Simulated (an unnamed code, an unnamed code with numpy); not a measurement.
# BAs: band edges, effective masses and transport, part 2 of 2

How do electrons and holes move in BAs? Find the band edges, their curvature and the transport coefficients against doping.

unnamed code; DFT LDA, scalar-relativistic, plane waves, PAW.

So far, gap on the ground-state mesh (eV): step 2 (a first look on a coarse mesh) 1.23; step 3 (k-mesh 10×10×10, smearing width 0.02 eV) 1.13; step 7 (k-mesh 10×10×10, smearing width 0.01 eV, other band count) 1.13.

### 8. Boltzmann transport at constant relaxation time

Boltzmann transport with one relaxation time: doping only moves the chemical potential, and τ drops out of the Seebeck and Hall coefficients.

This step: DFT LDA, scalar-relativistic, plane waves, PAW (unnamed code with numpy post-processing).

This step gave:

```yaml
hole_density_of_states_mass_at_300_k: 0.763 m_e, all valleys
electron_density_of_states_mass_at_300_k: 1.21 m_e, all valleys; rough where light
gap_used: 1.129 eV
```

Rigid bands, constant relaxation time; rows that the mesh does not resolve are left out; x, y and z agree. Transport, by row, the first 40 of 47 rows:

```csv
T (K),"doping (cm^-3, + holes)",mu - E_VBM (eV),S x (uV/K),sigma/tau x (1/(Ω m s)),kappa_e/tau x (W/(m K s)),S² sigma/tau x (W/(m K² s)),"R_H, B along z (cm³/C)",Lorenz number (1e-8 V²/K²),conductivity mass (m_e),minority/majority carriers,mean S with tau ~ 1/DOS (uV/K)
300,-1.00e21,1.395,-40.5,7.47e19,5.40e14,1.23e11,-0.00455,2.41,0.377,6.30e-26,-15.4
300,-3.00e20,1.254,-80.8,2.55e19,1.68e14,1.66e11,-0.0175,2.2,0.331,4.80e-23,-48.9
300,-1.00e20,1.183,-142.8,8.92e18,5.49e13,1.82e11,-0.0538,2.05,0.316,2.20e-21,-99.3
300,-3.00e19,1.135,-229.8,2.74e18,1.61e13,1.44e11,-0.182,1.96,0.309,4.80e-20,-178.2
300,-1.00e19,1.101,-318.8,9.19e17,5.28e12,9.34e10,-0.548,1.92,0.307,5.30e-19,-264.2
300,-3.00e18,1.068,-420.5,2.76e17,1.58e12,4.89e10,-1.83,1.9,0.306,6.40e-18,-364.6
300,-1.00e18,1.039,-514.5,9.22e16,5.25e11,2.44e10,-5.49,1.9,0.306,5.90e-17,-458.3
300,-1.00e17,0.9793,-712.7,9.22e15,5.24e10,4.68e9,-54.9,1.9,0.306,5.90e-15,-656.3
300,1.00e17,0.1323,675.3,9.24e15,6.71e10,4.21e9,64.4,2.42,0.305,5.90e-15,598.2
300,1.00e18,0.0722,477.5,9.26e16,6.74e11,2.11e10,6.42,2.43,0.304,5.80e-17,399.8
300,3.00e18,0.0426,384.1,2.80e17,2.04e12,4.12e10,2.13,2.44,0.302,6.10e-18,305.5
300,1.00e19,0.0074,285.2,9.48e17,7.01e12,7.71e10,0.625,2.47,0.297,4.70e-19,203.1
300,1.00e20,-0.0866,140,9.89e18,6.56e13,1.94e11,0.0549,2.21,0.285,1.20e-21,63.6
300,3.00e20,-0.1579,77,2.88e19,1.81e14,1.71e11,0.0168,2.09,0.294,2.60e-23,61.2
300,1.00e21,-0.3325,28.9,8.55e19,6.13e14,7.13e10,0.00471,2.39,0.33,9.20e-27,15.7
600,-1.00e21,1.383,-83,7.38e19,1.03e15,5.08e11,-0.00445,2.33,0.382,1.40e-13,-41.1
600,-3.00e20,1.234,-144.9,2.44e19,3.04e14,5.13e11,-0.0169,2.07,0.346,8.30e-12,-96.4
600,-1.00e20,1.147,-223.8,8.46e18,9.91e13,4.24e11,-0.0522,1.95,0.333,1.30e-10,-169.9
600,-3.00e19,1.073,-321.1,2.58e18,2.94e13,2.66e11,-0.176,1.9,0.328,1.90e-9,-264.2
600,-1.00e19,1.012,-413.8,8.62e17,9.76e12,1.48e11,-0.529,1.89,0.327,1.80e-8,-355.9
600,-3.00e18,0.949,-516.9,2.59e17,2.92e12,6.92e10,-1.77,1.88,0.326,2.00e-7,-458.5
600,-1.00e18,0.8918,-611.3,8.64e16,9.75e11,3.23e10,-5.3,1.88,0.326,1.90e-6,-552.9
600,-1.00e17,0.7726,-809.2,8.64e15,1.03e11,5.66e9,-52.9,1.99,0.326,1.90e-4,-750.4
600,1.00e17,0.3284,791.7,9.55e15,1.17e11,5.99e9,55.4,2.04,0.295,1.90e-4,705.3
600,1.00e18,0.2091,593.9,9.55e16,1.12e12,3.37e10,5.54,1.95,0.295,1.80e-6,507.4
600,3.00e18,0.1518,499.6,2.87e17,3.34e12,7.15e10,1.84,1.94,0.295,2.00e-7,413.5
600,1.00e19,0.0877,397.1,9.56e17,1.11e13,1.51e11,0.55,1.93,0.295,1.80e-8,312.3
600,3.00e19,0.0261,305.8,2.87e18,3.29e13,2.69e11,0.181,1.91,0.294,1.80e-9,225.1
600,1.00e20,-0.051,211,9.54e18,1.06e14,4.25e11,0.0525,1.85,0.295,1.20e-10,146.6
600,3.00e20,-0.1439,129.8,2.79e19,3.17e14,4.70e11,0.0167,1.89,0.303,6.70e-12,97.1
600,1.00e21,-0.3261,59.3,8.44e19,1.14e15,2.97e11,0.00479,2.24,0.334,5.90e-14,35.4
900,-1.00e21,1.364,-120.7,7.29e19,1.47e15,1.06e12,-0.00433,2.24,0.387,2.80e-9,-70
900,-3.00e20,1.2,-195.3,2.34e19,4.37e14,8.94e11,-0.0161,2.07,0.361,7.80e-8,-137.4
900,-1.00e20,1.091,-279.8,8.03e18,1.44e14,6.29e11,-0.0498,1.99,0.351,9.50e-7,-219.1
900,-3.00e19,0.9886,-379.7,2.43e18,4.30e13,3.51e11,-0.168,1.96,0.347,1.20e-5,-317.7
900,-1.00e19,0.9008,-473,8.14e17,1.46e13,1.82e11,-0.505,1.99,0.346,1.10e-4,-410.5
900,-3.00e18,0.8066,-574.1,2.45e17,5.19e12,8.08e10,-1.68,2.35,0.345,0.0012,-510.7
900,-1.00e18,0.7219,-649.3,8.34e16,4.10e12,3.52e10,-4.81,5.47,0.342,0.011,-579.7
900,-1.00e17,0.5821,-291.1,1.98e16,1.15e13,1.68e9,-6.62,64.5,-,0.4,-135.4
900,1.00e17,0.5111,357.5,2.09e16,1.09e13,2.68e9,12,57.8,-,0.4,425.6
```

Mean of the diagonal. Seebeck coefficient against p-type doping:

```csv
p-type doping (cm^-3),300 K (μV/K),600 K (μV/K),900 K (μV/K)
1.0e17,675,792,358
1.0e18,478,594,630
3.0e18,384,500,551
1.0e19,285,397,449
3.0e19,-,306,356
1.0e20,140,211,256
3.0e20,77,130,168
1.0e21,28.9,59.3,88
```

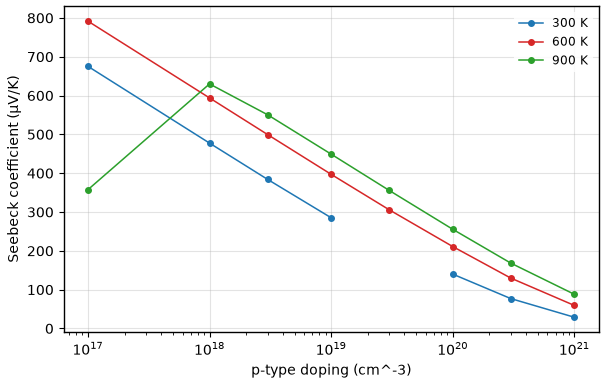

Seebeck coefficient against p-type doping.

The density of states by energy, zero at the valence-band maximum; read off at these points:

```csv
energy (eV),density of states (states/eV/cell)
-1.500,0.541
-1.460,0.566
-1.250,0.381
-1.000,0.329
-0.750,0.238
-0.500,0.17
-0.250,0.111
0.000,0.005
0.250,0
0.500,0
0.750,0
1.000,0
1.250,0.101
1.500,0.289
1.750,0.356
2.000,0.464
2.250,0.542
2.360,0.604
2.420,0.63
2.500,0.613
2.600,0.708
```

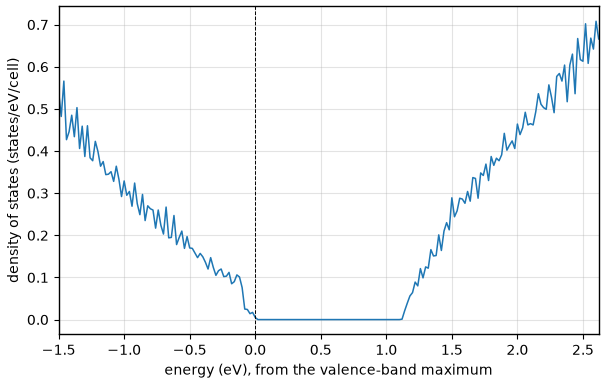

Density of states against energy.

The hot, lightly doped rows show conduction by both carriers. Its onset is set by the gap, which a semilocal level does not get right.

Settings: bands on 18×18×18 points, 1247 star functions (5 a point), sums on 108×108×108; no shift of the gap.

The thermal density-of-states mass of electrons, 1.2 mₑ, agrees with 1.2 mₑ from the curvature and the valley count.

### 9. Summary of results

| Item | Value |
| --- | --- |
| gap | 1.129 eV, indirect |
| valence-band maximum | Γ |
| conduction-band minimum | Γ–X at 0.80 |
| electron masses (mₑ) | 0.214, 0.214, 1.11 |
| electron valleys | 6 |
| hole masses along [100], from the top branch down (mₑ) | 0.233, 0.233, 0.225 |
| hole masses along [111], from the top branch down (mₑ) | 0.562, 0.562, 0.106 |
| Seebeck coefficient at 300 K, n-type 1e19 cm⁻³ (x, y, z) | -319, -319, -319 µV/K |
| Seebeck coefficient at 300 K, p-type 1e19 cm⁻³ (x, y, z) | 285, 285, 285 µV/K |

In words: BAs has an indirect gap of 1.13 eV at this level, from Γ to Γ–X at 0.80, with conductivity masses of 0.29 mₑ (from the curvature) for electrons and 0.30 mₑ (thermal average) for holes. The conduction valley is strongly anisotropic: its heaviest mass is 5.2 times its lightest. The valence top is 3-fold degenerate, so holes have several branches whose masses depend on direction. Spin–orbit coupling, left out here, would split a branch off, which lowers the hole density of states and the p-type Seebeck coefficient. At 1e20 cm⁻³ and 300 K the power factor over τ is about equal for electrons and holes. At low doping and high temperature, carriers excited across this gap cut the Seebeck coefficient and raise the Lorenz number. Between 1e17 and 1e18 cm⁻³ the Seebeck coefficient of holes falls by 198 µV/K, the (k/e) ln 10 = 198 µV/K a decade of a non-degenerate gas. At 300 K and 1e18 cm⁻³ the holes give a Lorenz number of 2.43e-8 V²/K², against 1.86e-8 for one parabolic band: non-parabolic or further bands raise it, and so does an edge that the interpolation resolves poorly, so the value is rough. Semilocal functionals usually give gaps that are too small, and light masses that are too light along with them. Spin–orbit coupling is left out, which can shift and split bands of the heavier elements. The cell is held at the given size, where this functional leaves a pressure of -3.9 GPa; gaps, masses and elastic constants belong to that cell.

Comparison with the measured values:

| quantity | measured | LDA |
| --- | --- | --- |
| band gap (least gap) (eV) | 1.82 | 1.13 (-0.69 eV) |

Measured values from arxiv:1911.11281 (2019).

How well it matches: The band gap is off by -0.69 eV: a clear miss. Local and semilocal functionals usually give gaps below the measured ones. An optical gap can lie under the band gap by the exciton's binding. Zero-point and thermal motion shift the measured gap.

Wall times in the study that this comes from, which may hold more runs than are used here (unnamed code, LDA, BAs, 2 atoms, cutoff 420 eV), all on 8 threads of Intel Xeon at 2.70GHz, shared host:

| run | k-mesh | dense mesh | runs | wall time |
| --- | --- | --- | --- | --- |
| SCF | 6×6×6 | – | 1 | 0.57 s |
| SCF | 10×10×10 | – | 1 | 0.83 s |
| SCF, dense-mesh levels and bands, from a saved state | 10×10×10 | 18×18×18 | 1 | 1.4 s |
| SCF and states at listed k-points, from a saved state | 10×10×10 | – | 3 | 0.83 to 1 s each |

[Launcher and loader lines and one remark on files are left out of these logs.]

[Logs are printed without paths, hosts, clocks, repeated set-up lines and the standing remarks that a program may print on its own settings, such as how far it seeks lower states.]

[Hosts, paths, dates, database ids (printed as entryN), source tags and the programs' standing remarks are cut or masked in the printed files.]
